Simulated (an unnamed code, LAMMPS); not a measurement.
# Glassy 64SiO2-28Al2O3-4SrO-4Li2O (mol %) (88 atoms): cost and accuracy of settings

Aim: see how far forces, energy, pressure and gap of glassy 64SiO2-28Al2O3-4SrO-4Li2O (mol %) (88 atoms) move when the settings change, and what each change costs. A setting counts as converged where the r.m.s. difference of forces stays under 1 % of the r.m.s. force.

Method: Kohn-Sham DFT, PBE, PAW (set soft_2), plane waves, in the unnamed code.

## Step 1: The starting structure

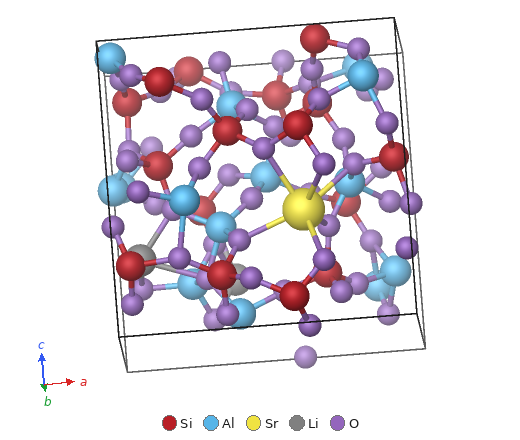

The cell as given, from a free direction (silicon red, aluminium blue, strontium yellow, lithium grey, oxygen purple). Bonds to atoms that aren't drawn are left out. Some periodic images of atoms are drawn too.

The cell holds 88 atoms: 16 Si, 14 Al, 1 Sr, 2 Li and 55 O. Cell: a = 10.156 Å, b = 10.156 Å, c = 10.156 Å, α = 90.0°, β = 90.0°, γ = 90.0°. 88 atoms (16 Si, 14 Al, 1 Sr, 2 Li, 55 O) placed at random at 2.58 g/cm³, melted at 4000 K for 10 ps at fixed volume with the Morse and Coulomb pair potential with partial charges (Pedone, Malavasi, Menziani, Cormack and Segre, J. Phys. Chem. B 110, 11780 (2006)). Quenched from 4000 K to 300 K at 200 K/ps and fixed volume, held 10 ps at zero pressure.

Limits known from the start: The quench rate of 200 K/ps is orders of magnitude faster than experiment, which tends to freeze in extra defects. The network of bonds at the start is that of the classical potential that made the cell, and needn't be the one that DFT or experiment would give. Only the Γ point is sampled in the main run, in a cell whose shortest periodic width is 10 Å.

## Step 2: The classical run that made the cell

A classical potential supplies the starting structure, since it reaches far longer times than DFT.

This step: classical MD, Morse and Coulomb pair potential with partial charges (Pedone, Malavasi, Menziani, Cormack and Segre, J. Phys. Chem. B 110, 11780 (2006)) (LAMMPS 22 Jul 2025 - Update 4).

in.lmp reads:

```
# melt-quench of Si16Al14Sr1Li2O55
units metal
atom_style charge
boundary p p p
region box block 0 10.5166 0 10.5166 0 10.5166
create_box 5 box
mass 1 28.0850   # Si
mass 2 26.9815   # Al
mass 3 87.6200   # Sr
mass 4 6.9400   # Li
mass 5 15.9990   # O
create_atoms 1 random 16 382916 NULL overlap 1.5 maxtry 2000
create_atoms 2 random 14 382923 NULL overlap 1.5 maxtry 2000
create_atoms 3 random 1 382930 NULL overlap 1.5 maxtry 2000
create_atoms 4 random 2 382937 NULL overlap 1.5 maxtry 2000
create_atoms 5 random 55 382944 NULL overlap 1.5 maxtry 2000
pair_style hybrid/overlay pedone 5.5 coul/long 8.0
pair_coeff * * coul/long
pair_coeff 1 5 pedone 0.340554 2.006700 2.100000 1   # Si-O
pair_coeff 2 5 pedone 0.361581 1.900442 2.164818 0.9   # Al-O
pair_coeff 3 5 pedone 0.019623 1.886000 3.328330 3   # Sr-O
pair_coeff 4 5 pedone 0.001114 3.429506 2.681360 1   # Li-O
pair_coeff 5 5 pedone 0.042395 1.379316 3.618701 22   # O-O
set type 1 charge 2.4
set type 2 charge 1.8
set type 3 charge 1.2
set type 4 charge 0.6
set type 5 charge -1.2
kspace_style pppm 1.0e-4
neigh_modify delay 0 every 1 check yes
thermo_style custom step time temp pe press density
thermo_modify norm yes
timestep 0.002
thermo 100
# [... 15 lines left out ...]
fix md all nvt temp 4000 300 0.2
run 9250 post no
unfix md
thermo 1666
fix md all npt temp 300 300 0.2 iso 0 0 2
run 5000 post no
unfix md
write_dump all custom glass.dump id type xs ys zs modify sort id
```

Started as:

```sh
lmp -in in.lmp -log none -nocite
```

Numbers of over 12 decimals in the logs are rounded to 6 here.

Output:

```text
LAMMPS (22 Jul 2025 - Update 4)
Created orthogonal box = (0 0 0) to (10.5166 10.5166 10.5166)
Created 16 atoms
Created 14 atoms
Created 1 atoms
Created 2 atoms
Created 55 atoms
PPPM initialization ...
  G vector (1/distance) = 0.38569895
  grid = 12 12 12
  estimated relative force accuracy = 5.0140701e-05
   Step          Time           Temp          PotEng         Press         Density
         0   0              0              0.01715535     799490.15      2.5819781
        76   0.152          0             -15.129012     -25476.29       2.5819781
Minimization stats:
  Stopping criterion = energy tolerance
  Energy initial, next-to-last, final =
    0.0171553498681502  -15.1280241131535  -15.1290115752177
  Force two-norm initial, final = 332.36975 1.6404441
  Iterations, force evaluations = 76 100
   Step          Time           Temp          PotEng         Press         Density
         0   0              4000          -15.129012      15831.971      2.5819781
       500   1              1800.4866     -15.005332      17849.788      2.5819781
      1000   2              1728.1721     -15.07556      -19860.51       2.5819781
   Step          Time           Temp          PotEng         Press         Density
      1000   2              1728.1721     -15.07556      -19860.51       2.5819781
      1666   3.332          4139.091      -14.525401     -22357.813      2.5819781
      2499   4.998          4002.404      -14.555258      5974.2039      2.5819781
      3332   6.664          4165.467      -14.629261     -14815.135      2.5819781
      4165   8.33           4024.8377     -14.671732     -12498.099      2.5819781
      4998   9.996          4618.2337     -14.636707     -9352.1041      2.5819781
      5831   11.662         3957.9504     -14.645063      6850.8411      2.5819781
[... 1 line left out ...]
   Step          Time           Temp          PotEng         Press         Density
[... 12 lines left out ...]
   Step          Time           Temp          PotEng         Press         Density
[... 1 line left out ...]
     16660   33.32          326.2789      -15.339084      5765.1384      2.8214323
     18326   36.652         320.30484     -15.345863      1483.4549      2.8344924
     19992   39.984         342.11263     -15.34073       3164.2614      2.8179823
     20250   40.5           281.2345      -15.347163      8518.2467      2.866605
```

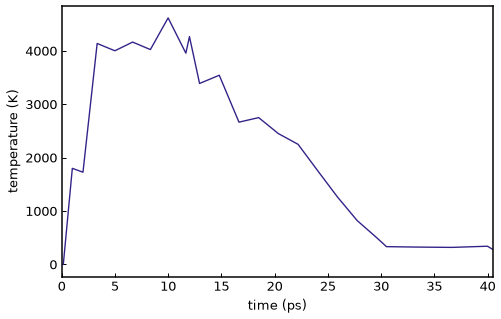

Temperature against time.

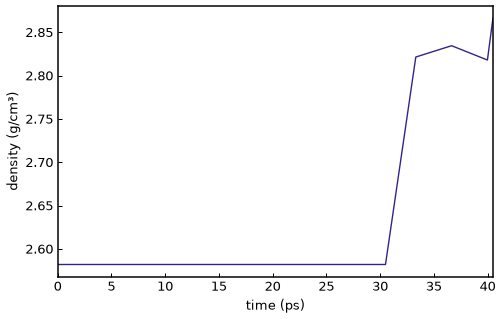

Density, plotted against time.

## Step 3: Plane-wave single point

This run is the reference for what follows, at a cutoff of 420 eV.

input.yaml reads:

```yaml
crystal:
  lattice:
    - [10.15633, 0.0, 0.0]
    - [0.0, 10.15633, 0.0]
    - [0.0, 0.0, 10.15633]
  atoms:
    - { symbol: Si, position: [0.57164, 0.85166, 0.87238] }
    - { symbol: Si, position: [0.70185, 0.50802, 0.22239] }
    - { symbol: Si, position: [0.16538, 0.4681, 0.62102] }
    - { symbol: Si, position: [0.65032, 0.05705, 0.67123] }
    - { symbol: Si, position: [0.05353, 0.20927, 0.26053] }
    - { symbol: Si, position: [0.28488, 0.82039, 0.97274] }
    - { symbol: Si, position: [0.41053, 0.21742, 0.6904] }
    - { symbol: Si, position: [0.7754, 0.85705, 0.49682] }
    - { symbol: Si, position: [0.95886, 0.25263, 0.56305] }
    - { symbol: Si, position: [0.29115, 0.81863, 0.50172] }
    - { symbol: Si, position: [0.71014, 0.59453, 0.8065] }
    - { symbol: Si, position: [0.19933, 0.06751, 0.85478] }
    - { symbol: Si, position: [0.07564, 0.61932, 0.86014] }
    - { symbol: Si, position: [0.59526, 0.06777, 0.0996] }
    - { symbol: Si, position: [0.35586, 0.21058, 0.20651] }
    - { symbol: Si, position: [0.72431, 0.32625, 0.98942] }
    - { symbol: Al, position: [0.40213, 0.47514, 0.10314] }
    - { symbol: Al, position: [0.25143, 0.11021, 0.45495] }
    - { symbol: Al, position: [0.0365, 0.32007, 0.97732] }
    - { symbol: Al, position: [0.35964, 0.46137, 0.39737] }
    - { symbol: Al, position: [0.51902, 0.66922, 0.57947] }
    - { symbol: Al, position: [0.79934, 0.49665, 0.51977] }
    - { symbol: Al, position: [0.85925, 0.97498, 0.22119] }
    - { symbol: Al, position: [0.24744, 0.68198, 0.24063] }
    - { symbol: Al, position: [0.4268, 0.49356, 0.80529] }
    - { symbol: Al, position: [0.00579, 0.69423, 0.57642] }
    - { symbol: Al, position: [0.85026, 0.82346, 0.94416] }
    - { symbol: Al, position: [0.92589, 0.72742, 0.23631] }
    - { symbol: Al, position: [0.02796, 0.96724, 0.61723] }
    - { symbol: Al, position: [0.87912, 0.13133, 0.82874] }
    - { symbol: Sr, position: [0.64433, 0.24105, 0.40918] }
    - { symbol: Li, position: [0.38611, 0.89984, 0.27104] }
    - { symbol: Li, position: [0.08121, 0.50763, 0.31305] }
    - { symbol: O, position: [0.94696, 0.12961, 0.66311] }
    - { symbol: O, position: [0.98188, 0.07964, 0.23271] }
    - { symbol: O, position: [0.32866, 0.73567, 0.37531] }
    - { symbol: O, position: [0.10331, 0.18037, 0.89739] }
    - { symbol: O, position: [0.30028, 0.51444, 0.23537] }
    - { symbol: O, position: [0.42046, 0.82086, 0.89012] }
    - { symbol: O, position: [0.28288, 0.4866, 0.71447] }
    - { symbol: O, position: [0.74719, 0.37657, 0.13903] }
    - { symbol: O, position: [0.78903, 0.57144, 0.6746] }
    - { symbol: O, position: [0.04708, 0.3113, 0.14418] }
    - { symbol: O, position: [0.59934, 0.94907, 0.99773] }
    - { symbol: O, position: [0.30919, 0.78497, 0.12735] }
    - { symbol: O, position: [0.0663, 0.34803, 0.63083] }
    - { symbol: O, position: [0.13965, 0.79424, 0.53362] }
    - { symbol: O, position: [0.63645, 0.20182, 0.01321] }
    - { symbol: O, position: [0.79672, 0.62449, 0.19209] }
    - { symbol: O, position: [0.7037, 0.46785, 0.90478] }
    - { symbol: O, position: [0.42117, 0.29937, 0.33044] }
    - { symbol: O, position: [0.36277, 0.3023, 0.08386] }
    - { symbol: O, position: [0.07669, 0.68825, 0.23799] }
    - { symbol: O, position: [0.7037, 0.05595, 0.2126] }
    - { symbol: O, position: [0.07053, 0.58857, 0.69213] }
    - { symbol: O, position: [0.10054, 0.03994, 0.48735] }
    - { symbol: O, position: [0.2039, 0.48669, 0.47264] }
    - { symbol: O, position: [0.18691, 0.72101, 0.90056] }
    - { symbol: O, position: [0.33506, 0.12219, 0.79174] }
    - { symbol: O, position: [0.7194, 0.47448, 0.37588] }
    - { symbol: O, position: [0.00353, 0.26502, 0.40327] }
    - { symbol: O, position: [0.72831, 0.00908, 0.52741] }
    - { symbol: O, position: [0.52868, 0.13817, 0.61242] }
    - { symbol: O, position: [0.86783, 0.2679, 0.9365] }
    - { symbol: O, position: [0.84946, 0.86099, 0.35988] }
    - { symbol: O, position: [0.90389, 0.83554, 0.60253] }
    - { symbol: O, position: [0.87274, 0.97127, 0.88062] }
    - { symbol: O, position: [0.23966, 0.9764, 0.9725] }
    - { symbol: O, position: [0.39341, 0.7773, 0.60884] }
    - { symbol: O, position: [0.39611, 0.54081, 0.96048] }
    - { symbol: O, position: [0.21903, 0.17391, 0.27044] }
    - { symbol: O, position: [0.6595, 0.75819, 0.52119] }
    - { symbol: O, position: [0.82281, 0.32462, 0.55816] }
    - { symbol: O, position: [0.93133, 0.68696, 0.87919] }
    - { symbol: O, position: [0.1388, 0.97049, 0.74389] }
    - { symbol: O, position: [0.30715, 0.2385, 0.57473] }
    - { symbol: O, position: [0.56061, 0.60234, 0.73787] }
    - { symbol: O, position: [0.33879, 0.97352, 0.4519] }
    - { symbol: O, position: [0.47974, 0.33018, 0.76975] }
    - { symbol: O, position: [0.68688, 0.74194, 0.89079] }
    - { symbol: O, position: [0.06326, 0.47907, 0.92299] }
    - { symbol: O, position: [0.7261, 0.14956, 0.76482] }
    - { symbol: O, position: [0.55497, 0.51622, 0.1731] }
    - { symbol: O, position: [0.92749, 0.60544, 0.45716] }
    - { symbol: O, position: [0.45487, 0.09155, 0.17433] }
    - { symbol: O, position: [0.88816, 0.85416, 0.10945] }
    - { symbol: O, position: [0.46819, 0.53335, 0.49448] }
    - { symbol: O, position: [0.60625, 0.92814, 0.7435] }
kpoints:
  mp_grid: { grid: [1, 1, 1] }
hamiltonian:
  xc: pbe
scf:
  occupations: { method: fixed }
output:
  forces: true
  stress: true
  populations: intrinsic
  dos:
    method: { smearing: { sigma: 0.15 } }
    de: 0.1
    projected: { site_lists: { Al: [Al], Li: [Li], O: [O], Si: [Si], Sr: [Sr] } }
  eigenvalues: true
  write_density: true
  write_potential: true
  volumetric_format: npy
```

Started as:

```sh
dft run input.yaml --threads 4 --pin off --max-ram 8192MiB --backend cpu --events-out ev --progress --plain --runs-dir out
```

Output:

```text
Engine: dft, aarch64-unknown-linux-gnu
Pseudopotentials: kind: paw
Pseudopotential: Si, paw, valence charge 4, recommended cutoff 420 eV (normal), Si.paw
Pseudopotential: Al, paw, valence charge 3, recommended cutoff 420 eV (normal), Al.paw
Pseudopotential: Sr, paw, valence charge 10, recommended cutoff 420 eV (normal), Sr.paw
Pseudopotential: Li, paw, valence charge 3, recommended cutoff 420 eV (normal), Li.paw
Pseudopotential: O, paw, valence charge 6, recommended cutoff 420 eV (normal), O.paw
[... 5 lines on functional and potentials left out ...]
Crystal: 88 atoms, lattice volume = 1047.636 Å³
Basis set: ecut = 420 eV, 20377 PW (Γ), exchange–correlation on 144×144×144 points (8 copies of the dense FFT grid, shifted against one another)
Bands: 314, of which v1, the nominal top of the filled ones, is band 226 counted from 1 (225 counted from 0)
Symmetry: 1 space group operations
Space group: P1 (ITA 1), of the structure as read, at distance tolerance 1.0e-4 Å
k-points: 1
[... 11 lines on functional and potentials left out ...]
Initial density: superposition of atomic densities (neutral atoms: chi_scale 0, normalization atom), corrected by the library's trained network
Initial wavefunctions: pseudopotential atomic-orbital guess
Functional: x = pbe(κ = 0.804, μ = 0.219515), c = pbe(β = 0.066725)
SCF iter   1: F=—  HF=-52958.035162 eV  |F-HF|=—  |Δ(HF+E_count)|=         —  Δρ=2.36e-3  dr2=6.88e-2  ethr=1.77e-3  ⟨swp⟩=5.0  Hψ=1207  notcnv=0  defer=84
preconditioner: auto → Resta (q_TF=auto, 2.372 Å⁻¹)  ε∞=3.2  [insulator: Δε(μ)=3.823 eV  Ē_g=16.176 eV  n_scr=250 (ndim 8)  ℏωp=24.2 eV  f_vac=0.086  ε∞_Penn≈3.2]
SCF iter   2: F=—  HF=-52958.040051 eV  |F-HF|=—  |Δ(HF+E_count)|=   4.89e-3  Δρ=1.28e-3  dr2=1.62e-2  ethr=1.52e-5  ⟨swp⟩=3.0  Hψ=535  notcnv=0  defer=86
SCF iter   3: F=—  HF=-52958.042263 eV  |F-HF|=—  |Δ(HF+E_count)|=   2.21e-3  Δρ=5.46e-4  dr2=4.30e-3  ethr=3.59e-6  ⟨swp⟩=2.0  Hψ=402  notcnv=0  defer=86
SCF iter   4: F=—  HF=-52958.042259 eV  |F-HF|=—  |Δ(HF+E_count)|=   3.46e-6  Δρ=1.50e-4  dr2=2.86e-4  ethr=9.51e-7  ⟨swp⟩=2.0  Hψ=402  notcnv=0  defer=86
SCF iter   5: F=—  HF=-52958.042287 eV  |F-HF|=—  |Δ(HF+E_count)|=   2.79e-5  Δρ=8.38e-5  dr2=6.21e-5  ethr=6.33e-8  ⟨swp⟩=2.0  Hψ=406  notcnv=0  defer=86
SCF iter   6: F=—  HF=-52958.043419 eV  |F-HF|=—  |Δ(HF+E_count)|=   1.13e-3  Δρ=3.32e-5  dr2=1.05e-5  ethr=1.37e-8  ⟨swp⟩=2.0  Hψ=454  notcnv=0  defer=83
SCF iter   7: F=—  HF=-52958.043421 eV  |F-HF|=—  |Δ(HF+E_count)|=   1.45e-6  Δρ=9.54e-6  dr2=9.46e-7  ethr=2.32e-9  ⟨swp⟩=2.0  Hψ=410  notcnv=0  defer=83
SCF iter   8: F=—  HF=-52958.043421 eV  |F-HF|=—  |Δ(HF+E_count)|=   8.06e-7  Δρ=6.80e-6  dr2=3.79e-7  ethr=2.09e-10  ⟨swp⟩=2.0  Hψ=453  notcnv=0  defer=83
SCF iter   9: F=-52958.043421 eV  HF=-52958.043421 eV  |F-HF|=1.32e-8  |Δ(HF+E_count)|=   2.86e-8  Δρ=1.36e-6  dr2=2.04e-8  ethr=2.21e-11  ⟨swp⟩=24.0  Hψ=3150  notcnv=0
SCF 1 converged in 9 iterations: F = -52958.043421 eV  dr2 = 2.04e-8
  greatest PAW one-centre occupation: 1.000 electrons in one spin orbital (limit 2), on the Li atom at site 31 (counted from 0), in its partial waves of l = 0
SCF converged after 9 iterations
Free energy (F): -52958.043421 eV
Harris-Foulkes:  -52958.043421 eV  (|F-HF|=1.32e-8)
Internal energy: -52958.043421 eV  (E = F + TS)
E sigma→0 (E₀):  -52958.043421 eV
Fermi energy:    4.611201 eV
--- Per-component energies (eV) ---
  E_band       = -1581.810822
  E_kinetic    = 11240.457572
  E_local      = -27231.497941  (includes V_loc(G=0)·N_el)
  E_nonlocal   = 3318.175560
  E_hartree    = 9947.171880
  E_xc         = -5759.479215
  E_vxc        = -6609.815676  (∫ρ·V_xc dr)
  E_paw        = -26242.486011  (= ΣΔE_a)
  E_vpaw       = -2193.609338  (= ΣTr[D̂ρ^β])
  E_aug_tail   = 0.141372  (compensation charges beyond the density's cutoff)
  E_ewald      = -18230.526640
  E_smearing   = -0.000000  (= −TS)
  E_closure    = -0.000000  (closes the sum)
  Σ components = -52958.043421   (vs F -52958.043421, Δ=0.00e0)
--- Forces (eV/Å), atoms counted from 1 ---
  atom   1  Si    -1.86644689     1.48931306     1.48133951
  atom   2  Si    -0.67200774    -0.76212357    -0.57920351
  atom   3  Si     0.03500587    -0.73271337     0.72786742
  atom   4  Si     0.46403357     0.15140958    -1.81190800
  atom   5  Si     0.33311935     0.69844506     1.16558960
  atom   6  Si     0.64591083     1.08102535     0.58590657
  atom   7  Si    -0.71535835    -0.54710695     0.55471285
  atom   8  Si    -0.29406424     0.14912646     2.19532181
  atom   9  Si     2.62611419     0.31394823    -0.98591427
  atom  10  Si     0.73219495     2.27087954     0.05994851
  atom  11  Si    -1.05634816    -1.22964660     0.17848606
  atom  12  Si     0.86178096    -0.66047681    -3.43403312
  atom  13  Si    -1.52669251    -0.39399213    -0.66407317
  atom  14  Si     0.78918536     2.22005625    -1.67904220
[...]
atom  87  O      1.70567567    -0.13293025     0.50791765
  atom  88  O     -0.49790126    -1.48635290    -0.64693408
  max |Σ_I F_I| component: 1.05e-4 eV/Å
--- Stress (GPa, compression-positive) ---
       11.994073      -1.911403       1.603064
       -1.911401       8.899652      -2.010072
        1.603056      -2.010080      10.064819
  P = ⅓ Tr σ = 10.3195 GPa (103.195 kbar)
--- Band table (eV) ---
  k-point 0: bands = ["-39.9409", "-39.8042", "-29.0067", "-16.8063", [... 298 levels ...], "14.9194", "14.9227", "14.9863", "15.1095", "15.1191", "15.1879", "15.2433", "15.2597", "15.3087", "15.3659", "15.4076", "15.4542"]
--- intrinsic populations: 88 sites ---
  site symbol       q [e]
     0     Si      2.2023
     1     Si      2.2818
     2     Si      2.2511
[...]
87      O      6.8726
  spilling = 0.000000 (of n_electrons = 452.000000)
```

Elapsed: 15 s, on 4 threads of Arm Neoverse V2, shared host; peak memory 1.3 GiB.

The run gave:

| Item | Value |
| --- | --- |
| free energy | -52958.0434 eV |
| free energy per atom | -601.7959 eV/atom |
| SCF cycles | 9 |
| pressure | 10.32 GPa |
| r.m.s. force component | 1.185 eV/Å |
| longest force | 4.967 eV/Å |
| Fermi energy | 4.611 eV |
| gap (highest filled to lowest empty level) | 3.717 eV |

The r.m.s. force component of 1.2 eV/Å and the pressure of 10 GPa set the scale for the differences below.

(Continued in part 2 of 4.)

[Logs are printed without paths, hosts, clocks, repeated set-up lines and the standing remarks that a program may print on its own settings, such as how far it seeks lower states.]

[Hosts, paths, dates, database ids (printed as entryN), source tags and the programs' standing remarks are cut or masked in the printed files.]
